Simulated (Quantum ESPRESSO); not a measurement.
**Magnetic state of MnFeAs from several starts**

Aim: find out which collinear order of MnFeAs costs least.

Calculated with Quantum ESPRESSO 7.5; PBE; plane waves with GBRV 1.5 PBE potentials, no spin-orbit coupling.

**1. The starting structure**

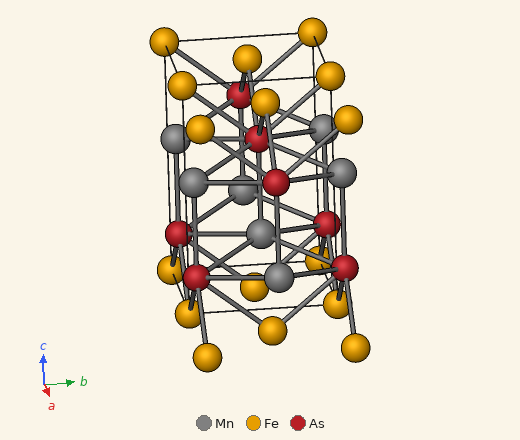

The starting structure, seen slightly off an axis (manganese grey, iron orange, arsenic red). 2×1×1 cells are drawn. Some periodic images of atoms are drawn too.

The cell comes from the Crystallography Open Database.

**2. Start 1: ferro ++++**

The signs are those of the starting moments on the seeded atoms, the atoms that are given a moment.

pw.in

```
&CONTROL
  calculation = 'scf'
  prefix = 'pwscf'
  outdir = './tmp'
  pseudo_dir = './pseudo'
  disk_io = 'nowf'
/
&SYSTEM
  ibrav = 0
  celldm(1) = 8
  nat = 6
  ntyp = 3
  ecutwfc = 40
  ecutrho = 280
  nbnd = 53
  occupations = 'smearing'
  smearing = 'fd'
  degauss = 0.00367493
  nspin = 2
  starting_magnetization(1) = 0.2333
  starting_magnetization(2) = 0.175
  starting_magnetization(3) = 0
/
&ELECTRONS
  conv_thr = 1.2d-08
  electron_maxstep = 150
  mixing_beta = 0.3
/
ATOMIC_SPECIES
Mn     54.9380 mn_pbe_v1.5.uspp.F.UPF
Fe     55.8450 fe_pbe_v1.5.uspp.F.UPF
As     74.9216 as_pbe_v1.uspp.F.UPF
CELL_PARAMETERS alat
   0.8841319889827    0.0000000000000    0.0000000000000
   0.0000000000000    0.8841319889827    0.0000000000000
   0.0000000000000    0.0000000000000    1.4160426499118
ATOMIC_POSITIONS crystal
Mn      0.0000000000    0.5000000000    0.3293000000
Mn      0.5000000000    0.0000000000    0.6707000000
Fe      0.0000000000    0.0000000000    0.0000000000
Fe      0.5000000000    0.5000000000    0.0000000000
As      0.0000000000    0.5000000000    0.7460000000
As      0.5000000000    0.0000000000    0.2540000000
K_POINTS automatic
8 8 8 0 0 0
```

Started as:

```console
OMP_NUM_THREADS=1 mpirun -n 4 pw.x -nk 4 -in pw.in > pw.out
```

What it wrote:

```text
Program PWSCF v.7.5 starts

     Message from routine setup:
     using ibrav=0 with symmetry is DISCOURAGED, use correct ibrav instead

     K-points division:     npool     =       4
     Subspace diagonalization in iterative solution of the eigenvalue problem:

     G-vector sticks info
     --------------------
     sticks:   dense  smooth     PW     G-vecs:    dense   smooth      PW
     Sum        1109     641    193                44833    19373    3281

     Using Slab Decomposition

     bravais-lattice index     =            0
     lattice parameter (alat)  =       8.0000  a.u.
     unit-cell volume          =     566.7356 (a.u.)^3
     number of atoms/cell      =            6
     number of atomic types    =            3
     number of electrons       =        72.00
     number of Kohn-Sham states=           53
     kinetic-energy cutoff     =      40.0000  Ry
     charge density cutoff     =     280.0000  Ry
     scf convergence threshold =      1.2E-08
     mixing beta               =       0.3000
     number of iterations used =            8  plain     mixing
     Exchange-correlation= SLA  PW   PBE  PBE
                           (   1   4   3   4   0   0   0)

     celldm(1)=   8.000000  celldm(2)=   0.000000  celldm(3)=   0.000000
     celldm(4)=   0.000000  celldm(5)=   0.000000  celldm(6)=   0.000000

     crystal axes: (cart. coord. in units of alat)
               a(1) = (   0.884132   0.000000   0.000000 )
               a(2) = (   0.000000   0.884132   0.000000 )
               a(3) = (   0.000000   0.000000   1.416043 )

     reciprocal axes: (cart. coord. in units 2 pi/alat)
               b(1) = (  1.131053  0.000000  0.000000 )
               b(2) = (  0.000000  1.131053  0.000000 )
               b(3) = (  0.000000  0.000000  0.706193 )

     PseudoPot. # 1 for Mn read from file:
     mn_pbe_v1.5.uspp.F.UPF
     Pseudo is Ultrasoft + core correction, Zval = 15.0
     Generated by new atomic code, or converted to UPF format
     Using radial grid of  859 points,  6 beta functions with:
                l(1) =   0
                l(2) =   0
                l(3) =   1
                l(4) =   1
                l(5) =   2
                l(6) =   2
     Q(r) pseudized with  8 coefficients,  rinner =    0.950   0.950   0.950
                                                       0.950   0.950

     PseudoPot. # 2 for Fe read from file:
     fe_pbe_v1.5.uspp.F.UPF
     Pseudo is Ultrasoft + core correction, Zval = 16.0
     Generated by new atomic code, or converted to UPF format
     Using radial grid of  861 points,  6 beta functions with:
                l(1) =   0
                l(2) =   0
                l(3) =   1
                l(4) =   1
                l(5) =   2
                l(6) =   2
     Q(r) pseudized with  8 coefficients,  rinner =    1.000   1.000   1.000
                                                       1.000   1.000

     PseudoPot. # 3 for As read from file:
     as_pbe_v1.uspp.F.UPF
     Pseudo is Ultrasoft + core correction, Zval =  5.0
     Generated by new atomic code, or converted to UPF format
     Using radial grid of  875 points,  6 beta functions with:
                l(1) =   0
                l(2) =   0
                l(3) =   1
                l(4) =   1
                l(5) =   2
                l(6) =   2
     Q(r) pseudized with  8 coefficients,  rinner =    1.300   1.300   1.300
                                                       1.300   1.300

     atomic species   valence    mass     pseudopotential
     Mn               15.00    54.93800     Mn( 1.00)
     Fe               16.00    55.84500     Fe( 1.00)
     As                5.00    74.92160     As( 1.00)

     Starting magnetic structure
     atomic species   magnetization
     Mn              0.233
     Fe              0.175
     As              0.000

     16 Sym. Ops., with inversion, found ( 8 have fractional translation)

   Cartesian axes

     site n.     atom                  positions (alat units)
         1        Mn     tau(   1) = (   0.0000000   0.4420660   0.4663028  )
         2        Mn     tau(   2) = (   0.4420660   0.0000000   0.9497398  )
         3        Fe     tau(   3) = (   0.0000000   0.0000000   0.0000000  )
         4        Fe     tau(   4) = (   0.4420660   0.4420660   0.0000000  )
         5        As     tau(   5) = (   0.0000000   0.4420660   1.0563678  )
         6        As     tau(   6) = (   0.4420660   0.0000000   0.3596748  )

     number of k points=    75  Fermi-Dirac smearing, width (Ry)=  0.0037
                       cart. coord. in units 2pi/alat
        k(    1) = (   0.0000000   0.0000000   0.0000000), wk =   0.0019531
        k(    2) = (   0.0000000   0.0000000   0.0882742), wk =   0.0039062
        k(    3) = (   0.0000000   0.0000000   0.1765484), wk =   0.0039062
        k(    4) = (   0.0000000   0.0000000   0.2648225), wk =   0.0039062
        k(    5) = (   0.0000000   0.0000000  -0.3530967), wk =   0.0019531
        [... 70 further k-points ...]

     Dense  grid:    44833 G-vectors     FFT dimensions: (  40,  40,  64)

     Smooth grid:    19373 G-vectors     FFT dimensions: (  30,  30,  45)

     Check: negative core charge=   -0.000036
     Generating pointlists ...
     new r_m :   0.2434 (alat units)  1.9472 (a.u.) for type    1
     new r_m :   0.2351 (alat units)  1.8807 (a.u.) for type    2
     new r_m :   0.2351 (alat units)  1.8807 (a.u.) for type    3

     Initial potential from superposition of free atoms

     starting charge      68.9993, renormalised to      72.0000
     Starting wfcs are   60 randomized atomic wfcs

     Self-consistent Calculation

     iteration #  1     ecut=    40.00 Ry     beta= 0.30
     Davidson diagonalization with overlap
     ethr =  1.00E-02,  avg # of iterations =  3.1

     total energy              =    -989.40936730 Ry
     estimated scf accuracy    <      36.56733683 Ry

     total magnetization       =     2.72 Bohr mag/cell
     absolute magnetization    =     2.84 Bohr mag/cell

     iteration #  2     ecut=    40.00 Ry     beta= 0.30
     Davidson diagonalization with overlap
     ethr =  1.00E-02,  avg # of iterations =  3.2

     total energy              =    -999.25914544 Ry
     estimated scf accuracy    <     163.96411853 Ry

     total magnetization       =     0.45 Bohr mag/cell
     absolute magnetization    =     0.65 Bohr mag/cell

     iteration #  3     ecut=    40.00 Ry     beta= 0.30
     Davidson diagonalization with overlap
     ethr =  1.00E-02,  avg # of iterations =  4.0

     total energy              =   -1001.68233838 Ry
     estimated scf accuracy    <      21.61559481 Ry

     total magnetization       =     5.67 Bohr mag/cell
     absolute magnetization    =     5.86 Bohr mag/cell

     [... further iterations left out ...]

     iteration # 18     ecut=    40.00 Ry     beta= 0.30
     Davidson diagonalization with overlap
     ethr =  6.86E-09,  avg # of iterations =  1.3

     negative rho (up, down):  0.000E+00 3.310E-05

     total energy              =   -1003.70153355 Ry
     estimated scf accuracy    <       0.00000037 Ry

     total magnetization       =     8.28 Bohr mag/cell
     absolute magnetization    =     8.96 Bohr mag/cell

     iteration # 19     ecut=    40.00 Ry     beta= 0.30
     Davidson diagonalization with overlap
     ethr =  5.11E-10,  avg # of iterations =  4.5

     negative rho (up, down):  0.000E+00 3.215E-05

     total energy              =   -1003.70153395 Ry
     estimated scf accuracy    <       0.00000005 Ry

     total magnetization       =     8.27 Bohr mag/cell
     absolute magnetization    =     8.96 Bohr mag/cell

     iteration # 20     ecut=    40.00 Ry     beta= 0.30
     Davidson diagonalization with overlap
     ethr =  6.93E-11,  avg # of iterations =  2.6

     negative rho (up, down):  0.000E+00 3.228E-05

     total energy              =   -1003.70153400 Ry
     estimated scf accuracy    <       0.00000001 Ry

     total magnetization       =     8.27 Bohr mag/cell
     absolute magnetization    =     8.96 Bohr mag/cell

     iteration # 21     ecut=    40.00 Ry     beta= 0.30
     Davidson diagonalization with overlap
     ethr =  1.74E-11,  avg # of iterations =  2.0

     negative rho (up, down):  0.000E+00 3.237E-05

     Magnetic moment per site  (integrated on atomic sphere of radius R)
     atom   1 (R=0.243)  charge= 13.2018  magn=  3.2235
     atom   2 (R=0.243)  charge= 13.2018  magn=  3.2235
     atom   3 (R=0.235)  charge= 14.3765  magn=  0.8958
     atom   4 (R=0.235)  charge= 14.3765  magn=  0.8958
     atom   5 (R=0.235)  charge=  2.6538  magn= -0.0713
     atom   6 (R=0.235)  charge=  2.6538  magn= -0.0713

     End of self-consistent calculation

     Number of k-points >= 100: set verbosity='high' to print the bands.

     the Fermi energy is    14.4159 ev

!    total energy              =   -1003.70153401 Ry
     estimated scf accuracy    <          5.5E-09 Ry
     smearing contrib. (-TS)   =      -0.00263817 Ry
     internal energy E=F+TS    =   -1003.69889585 Ry

     The total energy is F=E-TS. E is the sum of the following terms:
     one-electron contribution =    -579.33122940 Ry
     hartree contribution      =     325.14563186 Ry
     xc contribution           =    -175.14669116 Ry
     ewald contribution        =    -574.36660714 Ry

     total magnetization       =     8.27 Bohr mag/cell
     absolute magnetization    =     8.96 Bohr mag/cell

     convergence has been achieved in  21 iterations

=------------------------------------------------------------------------------=
   JOB DONE.
=------------------------------------------------------------------------------=
```

It took 2.6 min on 4 MPI ranks of Arm Neoverse V2, shared host; peak memory 0.73 GiB.

Spin moment in the atom's sphere by atom:

```csv
atom,spin moment in the atom's sphere (μB)
Mn1,3.22
Mn2,3.22
Fe3,0.90
Fe4,0.90
As5,-0.07
As6,-0.07
```

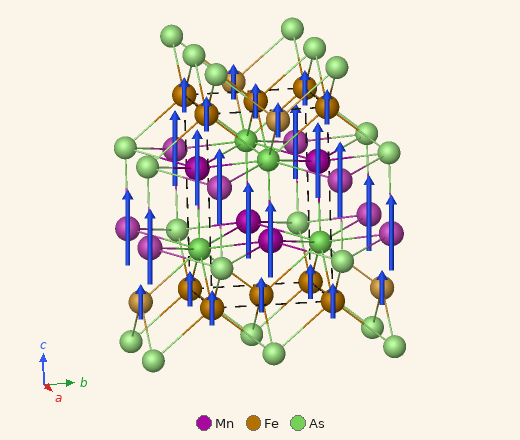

Spin moment in the atom's sphere as arrows, the longest 3.22 μB. Up and down stand for the sign. Arrows give size and sign along the axis of quantisation, drawn up and down the page. Each arrow also spans its atom, so small moments look longer than they are. Some periodic images of atoms are drawn too.

Numbers from this step:

| Item | Value |
| --- | --- |
| smearing term TS | 0.03589 eV |
| magnetization | 8.275 μB |
| absolute magnetization | 8.959 μB |
| final state | ferromagnetic |

**3. Run 2 (antiferro +−+−)**

pw.in

```
&CONTROL
  calculation = 'scf'
  prefix = 'pwscf'
  outdir = './tmp'
  pseudo_dir = './pseudo'
  disk_io = 'nowf'
/
&SYSTEM
  ibrav = 0
  celldm(1) = 8
  nat = 6
  ntyp = 5
  ecutwfc = 40
  ecutrho = 280
  nbnd = 47
  occupations = 'smearing'
  smearing = 'fd'
  degauss = 0.00367493
  nspin = 2
  starting_magnetization(1) = 0.2333
  starting_magnetization(2) = -0.2333
  starting_magnetization(3) = 0.175
  starting_magnetization(4) = -0.175
  starting_magnetization(5) = 0
/
&ELECTRONS
  conv_thr = 1.2d-08
  electron_maxstep = 150
  mixing_beta = 0.3
/
ATOMIC_SPECIES
Mn1    54.9380 mn_pbe_v1.5.uspp.F.UPF
Mn2    54.9380 mn_pbe_v1.5.uspp.F.UPF
Fe1    55.8450 fe_pbe_v1.5.uspp.F.UPF
Fe2    55.8450 fe_pbe_v1.5.uspp.F.UPF
As     74.9216 as_pbe_v1.uspp.F.UPF
CELL_PARAMETERS alat
   0.8841319889827    0.0000000000000    0.0000000000000
   0.0000000000000    0.8841319889827    0.0000000000000
   0.0000000000000    0.0000000000000    1.4160426499118
ATOMIC_POSITIONS crystal
Mn1     0.0000000000    0.5000000000    0.3293000000
Mn2     0.5000000000    0.0000000000    0.6707000000
Fe1     0.0000000000    0.0000000000    0.0000000000
Fe2     0.5000000000    0.5000000000    0.0000000000
As      0.0000000000    0.5000000000    0.7460000000
As      0.5000000000    0.0000000000    0.2540000000
K_POINTS automatic
8 8 8 0 0 0
```

What it wrote:

```text
[banner, memory and clock lines left out]
Program PWSCF v.7.5 starts

     Message from routine setup:
     using ibrav=0 with symmetry is DISCOURAGED, use correct ibrav instead

     bravais-lattice index     =            0
     lattice parameter (alat)  =       8.0000  a.u.
     unit-cell volume          =     566.7356 (a.u.)^3
     number of atoms/cell      =            6
     number of atomic types    =            5
     number of electrons       =        72.00
     number of Kohn-Sham states=           47
     kinetic-energy cutoff     =      40.0000  Ry
     charge density cutoff     =     280.0000  Ry
     scf convergence threshold =      1.2E-08
     mixing beta               =       0.3000
     number of iterations used =            8  plain     mixing
     Exchange-correlation= SLA  PW   PBE  PBE
                           (   1   4   3   4   0   0   0)

     celldm(1)=   8.000000  celldm(2)=   0.000000  celldm(3)=   0.000000
     celldm(4)=   0.000000  celldm(5)=   0.000000  celldm(6)=   0.000000

     crystal axes: (cart. coord. in units of alat)
               a(1) = (   0.884132   0.000000   0.000000 )
               a(2) = (   0.000000   0.884132   0.000000 )
               a(3) = (   0.000000   0.000000   1.416043 )

     reciprocal axes: (cart. coord. in units 2 pi/alat)
               b(1) = (  1.131053  0.000000  0.000000 )
               b(2) = (  0.000000  1.131053  0.000000 )
               b(3) = (  0.000000  0.000000  0.706193 )

     PseudoPot. # 1 for Mn read from file:
     mn_pbe_v1.5.uspp.F.UPF
     Pseudo is Ultrasoft + core correction, Zval = 15.0

     PseudoPot. # 2 for Mn read from file:
     mn_pbe_v1.5.uspp.F.UPF
     Pseudo is Ultrasoft + core correction, Zval = 15.0

     PseudoPot. # 3 for Fe read from file:
     fe_pbe_v1.5.uspp.F.UPF
     Pseudo is Ultrasoft + core correction, Zval = 16.0

     PseudoPot. # 4 for Fe read from file:
     fe_pbe_v1.5.uspp.F.UPF
     Pseudo is Ultrasoft + core correction, Zval = 16.0

     PseudoPot. # 5 for As read from file:
     as_pbe_v1.uspp.F.UPF
     Pseudo is Ultrasoft + core correction, Zval =  5.0

     atomic species   valence    mass     pseudopotential
     Mn1              15.00    54.93800     Mn( 1.00)
     Mn2              15.00    54.93800     Mn( 1.00)
     Fe1              16.00    55.84500     Fe( 1.00)
     Fe2              16.00    55.84500     Fe( 1.00)
     As                5.00    74.92160     As( 1.00)

     Starting magnetic structure
     atomic species   magnetization
     Mn1             0.233
     Mn2            -0.233
     Fe1             0.175
     Fe2            -0.175
     As              0.000

      4 Sym. Ops. (no inversion) found

   Cartesian axes

     site n.     atom                  positions (alat units)
         1        Mn1    tau(   1) = (   0.0000000   0.4420660   0.4663028  )
         2        Mn2    tau(   2) = (   0.4420660   0.0000000   0.9497398  )
         3        Fe1    tau(   3) = (   0.0000000   0.0000000   0.0000000  )
         4        Fe2    tau(   4) = (   0.4420660   0.4420660   0.0000000  )
         5        As     tau(   5) = (   0.0000000   0.4420660   1.0563678  )
         6        As     tau(   6) = (   0.4420660   0.0000000   0.3596748  )

     number of k points=   125  Fermi-Dirac smearing, width (Ry)=  0.0037

     Number of k-points >= 100: set verbosity='high' to print them.

     Dense  grid:    44833 G-vectors     FFT dimensions: (  40,  40,  64)

     Smooth grid:    19373 G-vectors     FFT dimensions: (  30,  30,  45)

     Check: negative core charge=   -0.000036
     Generating pointlists ...
     new r_m :   0.2434 (alat units)  1.9472 (a.u.) for type    1
     new r_m :   0.2434 (alat units)  1.9472 (a.u.) for type    2
     new r_m :   0.2351 (alat units)  1.8807 (a.u.) for type    3
     new r_m :   0.2351 (alat units)  1.8807 (a.u.) for type    4
     new r_m :   0.2351 (alat units)  1.8807 (a.u.) for type    5

     Initial potential from superposition of free atoms

     starting charge      68.9993, renormalised to      72.0000
     Starting wfcs are   60 randomized atomic wfcs

     Self-consistent Calculation

     iteration #  1     ecut=    40.00 Ry     beta= 0.30
     Davidson diagonalization with overlap
     ethr =  1.00E-02,  avg # of iterations =  3.0

     total energy              =    -989.70561700 Ry
     estimated scf accuracy    <      35.95241355 Ry

     total magnetization       =     0.00 Bohr mag/cell
     absolute magnetization    =     2.90 Bohr mag/cell

     iteration #  2     ecut=    40.00 Ry     beta= 0.30
     Davidson diagonalization with overlap
     ethr =  1.00E-02,  avg # of iterations =  4.4

     total energy              =    -999.25263027 Ry
     estimated scf accuracy    <     162.38228510 Ry

     total magnetization       =     0.00 Bohr mag/cell
     absolute magnetization    =     0.61 Bohr mag/cell

     [... further iterations left out ...]

     iteration # 26     ecut=    40.00 Ry     beta= 0.30
     Davidson diagonalization with overlap
     ethr =  8.60E-11,  avg # of iterations =  3.6

     negative rho (up, down):  5.458E-05 5.442E-05

     total energy              =   -1003.70289824 Ry
     estimated scf accuracy    <       0.00000001 Ry

     total magnetization       =    -0.00 Bohr mag/cell
     absolute magnetization    =     9.25 Bohr mag/cell

     iteration # 27     ecut=    40.00 Ry     beta= 0.30
     Davidson diagonalization with overlap
     ethr =  1.78E-11,  avg # of iterations =  4.4

     negative rho (up, down):  5.453E-05 5.436E-05

     Magnetic moment per site  (integrated on atomic sphere of radius R)
     atom   1 (R=0.243)  charge= 13.1840  magn=  3.3056
     atom   2 (R=0.243)  charge= 13.1840  magn= -3.3059
     atom   3 (R=0.235)  charge= 14.3783  magn=  0.9208
     atom   4 (R=0.235)  charge= 14.3781  magn= -0.9251
     atom   5 (R=0.235)  charge=  2.6652  magn= -0.0056
     atom   6 (R=0.235)  charge=  2.6652  magn=  0.0057

     End of self-consistent calculation

     Number of k-points >= 100: set verbosity='high' to print the bands.

     the Fermi energy is    14.5642 ev

!    total energy              =   -1003.70289826 Ry
     estimated scf accuracy    <       0.00000001 Ry
     smearing contrib. (-TS)   =      -0.00396834 Ry
     internal energy E=F+TS    =   -1003.69892992 Ry

     The total energy is F=E-TS. E is the sum of the following terms:
     one-electron contribution =    -579.07866265 Ry
     hartree contribution      =     324.90824793 Ry
     xc contribution           =    -175.16190806 Ry
     ewald contribution        =    -574.36660714 Ry

     total magnetization       =    -0.00 Bohr mag/cell
     absolute magnetization    =     9.25 Bohr mag/cell

     convergence has been achieved in  27 iterations
```

Elapsed: 4.9 min, on 4 MPI ranks; peak memory 0.9 GiB; 20 min of CPU time.

Spin moment in the atom's sphere by atom:

```csv
atom,spin moment in the atom's sphere (μB)
Mn1,3.31
Mn2,-3.31
Fe3,0.92
Fe4,-0.93
As5,-0.01
As6,0.01
```

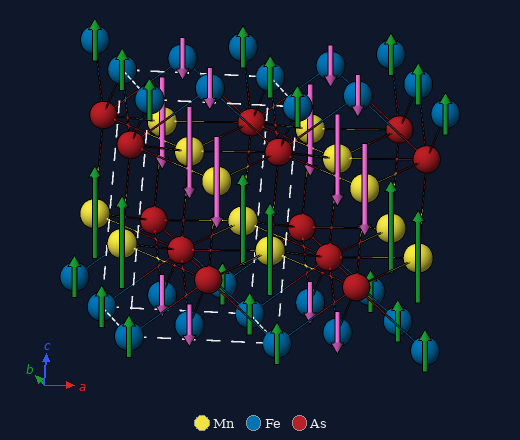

Spin moment in the atom's sphere as arrows, the longest 3.31 μB. Up and down stand for the sign. Arrows give size and sign along the axis of quantisation, drawn up and down the page. Each arrow also spans its atom, so small moments look longer than they are. The two directions have two colours. 2×2×1 cells are drawn. Some periodic images of atoms are drawn too.

Numbers from this step:

```yaml
smearing_term_ts: 0.05399 eV
magnetization: -0.005 μB
absolute_magnetization: 9.246 μB
final_state: antiferromagnetic
```

(Continued in part 2 of 3.)

[Logs and program files are shortened in this print: banners, set-up blocks, solver, clock and traceback lines can be left out without a mark of their own.]

[Logs are printed without paths, hosts, clocks, repeated set-up lines and the standing remarks that a program may print on its own settings, such as how far it seeks lower states.]

[Hosts, paths, dates, database ids (printed as entryN), source tags and the programs' standing remarks are cut or masked in the printed files.]

[Where a cell is said to come from a database of computed structures, the database is the Materials Project.]
